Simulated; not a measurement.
**Single-point calculation of TiAl2**

TiAl2 (Cmmm, 6 atoms in the cell), computed with DFT PBEsol, scalar-relativistic, plane waves, PAW, no spin polarisation.

The structure derives from an entry of the Crystallography Open Database. It belongs to a series of runs on one base structure; here: the database's cell and atoms. Figures and captions count atoms from 1; the log counts them from 0 in places.

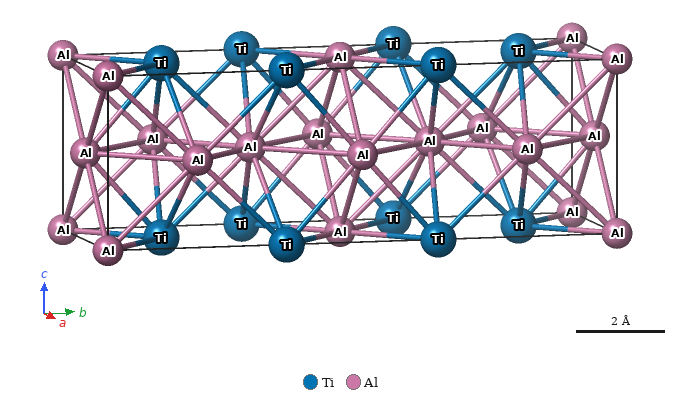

Figure 1. The input geometry (ball-and-stick view of the cell 2 times as large as that of the calculation, set on its symmetry axes, seen slightly off an axis).

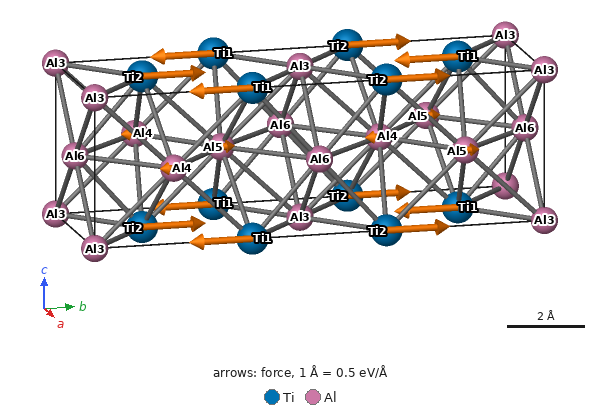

Figure 2. Forces on the atoms as orange arrows (ball-and-stick view of the cell 2 times as large as that of the calculation, set on its symmetry axes, seen slightly off an axis; atoms are numbered from 1 in the order of the input). The largest act on Ti1, Ti2 (0.86 eV/Å). The geometry is not a stationary point of this energy.

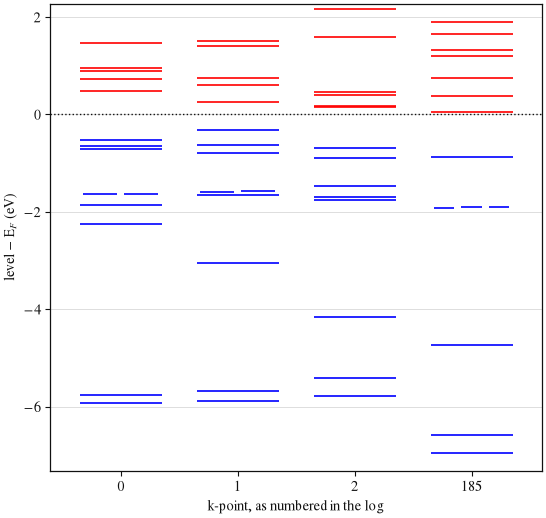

Figure 3. Kohn–Sham levels near the Fermi level (dotted) at the few k-points that the log prints; levels within 0.02 eV of each other stand side by side. The system is metallic on the full mesh.

The input and output of the run follow.

Input file:
```yaml
crystal:
  lattice:
    - [1.97955, -6.0472, 0.0]
    - [1.97955, 6.0472, 0.0]
    - [0.0, 0.0, 4.0315]
  atoms:
    - { symbol: Ti, position: [0.649, 0.351, 0.0] }
    - { symbol: Ti, position: [0.351, 0.649, 0.0] }
    - { symbol: Al, position: [0.0, 0.0, 0.0] }
    - { symbol: Al, position: [0.824, 0.176, 0.5] }
    - { symbol: Al, position: [0.176, 0.824, 0.5] }
    - { symbol: Al, position: [0.5, 0.5, 0.5] }
basis:
  ecutwfc: 420
kpoints:
  mp_grid: { grid: [10, 10, 10] }
hamiltonian:
  xc: pbesol
scf:
  occupations: { method: gaussian, width: 0.1 }
output:
  forces: true
  stress: true
  eigenvalues: true
  populations: true
```

Launched with:
```bash
dft run input.yaml --threads 1 --pin off --max-ram 2560MiB --backend cpu --events-out ev --progress --plain --runs-dir out
```

Output:
```
Engine: dft, aarch64-unknown-linux-gnu
Pseudopotentials: kind: paw
Pseudopotential: Ti, paw, valence charge 12, recommended cutoff 420 eV (normal), Ti.paw
Pseudopotential: Al, paw, valence charge 3, recommended cutoff 420 eV (normal), Al.paw
Functional definition: PBEsol
  exchange = pbesol_x
  correlation = pbesol_c
Crystal: 6 atoms, lattice volume = 96.520 Å³
Basis set: ecut = 420 eV, 1899 PW (Γ), exchange–correlation on 90×90×54 points (8 copies of the dense FFT grid, shifted against one another)
Bands: 24, of which v1, the nominal top of the filled ones, is band 18 counted from 1 (17 counted from 0)
Symmetry: 8 space group operations
Space group: Cmmm (ITA 65), of the structure as read, at distance tolerance 4.6e-5 Å
k-points: 186 of 1000
Non-local potential: Ti, projectors of the file, l = 0: 3, l = 1: 2, l = 2: 3, l = 3: 1
Non-local potential: Al, projectors of the file, l = 0: 2, l = 1: 2, l = 2: 1
PAW form: soft (Blöchl's): semilocal exchange-correlation on the pseudo side does not see the compensation charge
PAW frozen core: Ti, regenerated for the run's functional, and the local potential with it (the file was generated under x = pbe(κ = 0.804, μ = 0.2195149727645171), c = pbe(β = 0.06672455060314922))
PAW frozen core: Al, regenerated for the run's functional, and the local potential with it (the file was generated under x = pbe(κ = 0.804, μ = 0.2195149727645171), c = pbe(β = 0.06672455060314922))
PAW one-centre angular grid: Ti, 590 points (default); XC on 64 Gauss nodes
PAW one-centre angular grid: Al, 110 points (default); XC on 64 Gauss nodes
Initial density: superposition of atomic densities (neutral atoms: chi_scale 0, normalization atom), corrected by the library's trained network
Initial wavefunctions: pseudopotential atomic-orbital guess
Functional: x = pbesol(κ = 0.804, μ = 0.12345679012345678), c = pbesol(β = 0.046)
SCF iter   1: F=—  HF=-7048.484661 eV  |F-HF|=—  |Δ(HF+E_count)|=         —  Δρ=4.40e-3  dr2=1.26e-2  ethr=1.77e-3  ⟨swp⟩=6.1  Hψ=22591  notcnv=0
preconditioner: auto → Kerker (q_TF=auto, 2.315 Å⁻¹)  [metal: Δε(μ)=0.009 eV  Ē_g=4.707 eV  σ=0.100 eV  W_gap=0.05  n_scr=26 (ndim 8)  ℏωp=16.9 eV  f_vac=0.000  D(μ)=2.37/eV (n_scr^D=14)]
SCF iter   2: F=—  HF=-7048.481652 eV  |F-HF|=—  |Δ(HF+E_count)|=   3.01e-3  Δρ=1.93e-3  dr2=3.13e-3  ethr=3.51e-5  ⟨swp⟩=2.8  Hψ=9140  notcnv=0  defer=67
SCF iter   3: F=—  HF=-7048.481092 eV  |F-HF|=—  |Δ(HF+E_count)|=   5.59e-4  Δρ=5.30e-4  dr2=4.33e-4  ethr=8.70e-6  ⟨swp⟩=2.7  Hψ=6698  notcnv=0  defer=67
SCF iter   4: F=—  HF=-7048.481015 eV  |F-HF|=—  |Δ(HF+E_count)|=   7.70e-5  Δρ=5.34e-5  dr2=4.56e-6  ethr=1.20e-6  ⟨swp⟩=2.0  Hψ=5769  notcnv=0  defer=67
SCF iter   5: F=—  HF=-7048.481147 eV  |F-HF|=—  |Δ(HF+E_count)|=   1.32e-4  Δρ=1.77e-5  dr2=2.84e-7  ethr=1.27e-8  ⟨swp⟩=2.0  Hψ=6048  notcnv=0  defer=67
SCF iter   6: F=-7048.481147 eV  HF=-7048.481147 eV  |F-HF|=8.17e-9  |Δ(HF+E_count)|=   4.08e-8  Δρ=3.49e-6  dr2=1.34e-8  ethr=2.78e-10  ⟨swp⟩=7.9  Hψ=17613  notcnv=0
SCF 1 converged in 6 iterations: F = -7048.481147 eV  dr2 = 1.34e-8
  greatest PAW one-centre occupation: 0.999 electrons in one spin orbital (limit 2), on the Ti atom at site 1 (counted from 0), in its partial waves of l = 0
SCF converged after 6 iterations
Free energy (F): -7048.481147 eV
Harris-Foulkes:  -7048.481147 eV  (|F-HF|=8.17e-9)
Internal energy: -7048.469235 eV  (E = F + TS)
E sigma→0 (E₀):  -7048.475191 eV
Entropy (-TS):   -0.011912 eV (-1.985 meV/atom)
Fermi energy:    10.003979 eV
--- Per-component energies (eV) ---
  E_band       = -326.863720
  E_kinetic    = 639.186062
  E_local      = -2325.725587  (includes V_loc(G=0)·N_el)
  E_nonlocal   = 62.386022
  E_hartree    = 1008.118926
  E_xc         = -352.489589
  E_vxc        = -361.541194  (∫ρ·V_xc dr)
  E_paw        = -3865.554667  (= ΣΔE_a)
  E_vpaw       = -357.404837  (= ΣTr[D̂ρ^β])
  E_aug_tail   = 0.000225  (compensation charges beyond the density's cutoff)
  E_ewald      = -2214.745952
  E_core_change = 0.355325  (= ΣΔE_core)
  E_smearing   = -0.011912  (= −TS)
  E_closure    = -0.000000  (closes the sum)
  Σ components = -7048.481147   (vs F -7048.481147, Δ=0.00e0)
--- Forces (eV/Å), atoms counted from 1 ---
  atom   1  Ti    -0.00000000    -0.85905934     0.00000000
  atom   2  Ti     0.00000000     0.85905934     0.00000000
  atom   3  Al    -0.00000000     0.00000000     0.00000000
  atom   4  Al     0.00000000    -0.19228843     0.00000000
  atom   5  Al    -0.00000000     0.19228843     0.00000000
  atom   6  Al     0.00000000    -0.00000000     0.00000000
  max |Σ_I F_I| component: 1.11e-16 eV/Å
--- Stress (GPa, compression-positive) ---
       -2.939977      -0.000000       0.000000
       -0.000000      -1.113473      -0.000000
        0.000000      -0.000000      -4.364418
  P = ⅓ Tr σ = -2.8060 GPa (-28.060 kbar)
--- Band table (eV; the first three rows and the last of 186) ---
  k-point 0: bands = ["-46.4609", "-46.4434", "-22.9094", "-22.8879", "-22.8686", "-22.8613", "-22.8068", "-22.7443", "0.1396", "4.0875", "4.2372", "7.7549", "8.1487", "8.3622", "8.3727", "9.2845", "9.3597", "9.4759", "10.4844", "10.7415", "10.8898", "10.9670", "11.4785", "12.8762"]
  k-point 1: bands = ["-46.4608", "-46.4433", "-22.9111", "-22.8892", "-22.8684", "-22.8612", "-22.8067", "-22.7442", "0.2334", "4.1267", "4.3271", "6.9492", "8.3574", "8.4162", "8.4353", "9.2224", "9.3724", "9.6851", "10.2696", "10.6175", "10.7626", "11.4122", "11.5188", "12.9794"]
  k-point 2: bands = ["-46.4607", "-46.4432", "-22.9154", "-22.8927", "-22.8678", "-22.8609", "-22.8065", "-22.7440", "0.5113", "4.2243", "4.5919", "5.8359", "8.2497", "8.3149", "8.5425", "9.1054", "9.3227", "10.1593", "10.1864", "10.4113", "10.4648", "11.6014", "12.1611", "12.5150"]
  k-point 185: bands = ["-46.4587", "-46.4444", "-22.9233", "-22.9054", "-22.8623", "-22.8399", "-22.8035", "-22.7702", "2.6019", "3.0510", "3.4227", "5.2641", "8.0922", "8.0987", "8.1072", "9.1208", "10.0470", "10.3891", "10.7510", "11.1953", "11.3236", "11.6543", "11.9109", "12.3305"]
--- Löwdin populations: 6 sites ---
  site symbol       q [e]
     0     Ti     11.4998
     1     Ti     11.4998
     2     Al      3.1538
     3     Al      3.2333
     4     Al      3.2333
     5     Al      3.1605
  spilling = 0.006096 (of n_electrons = 36.000000)
```

File populations.tsv:
```
# site	symbol	l	j	q
# orbitals = lowdin
# n_electrons = 36.000000
# spilling = 0.006096
0	Ti	0_3S	-	1.858267
0	Ti	0_4S	-	0.498606
0	Ti	1_3P	-	5.983306
0	Ti	2_3D	-	3.159642
1	Ti	0_3S	-	1.858267
1	Ti	0_4S	-	0.498606
1	Ti	1_3P	-	5.983306
1	Ti	2_3D	-	3.159642
2	Al	0_3S	-	0.897845
2	Al	1_3P	-	2.256001
3	Al	0_3S	-	0.882378
3	Al	1_3P	-	2.350907
4	Al	0_3S	-	0.882378
4	Al	1_3P	-	2.350907
5	Al	0_3S	-	0.887103
5	Al	1_3P	-	2.273390
```

Results in brief:

```csv
quantity,value
outcome,converged
space group (tolerance 0.01 Å),Cmmm (65)
electrons treated,36
free energy,−7048.4811 eV
Fermi energy,10.004 eV
gap on the k-point mesh,none (metallic)
pressure,−2.81 GPa
largest force (length of the vector),0.859 eV/Å
hardware,"1 thread of Arm Neoverse V2, 24 GiB of memory available, shared host"
wall time,28 s
peak memory,0.58 GiB
```
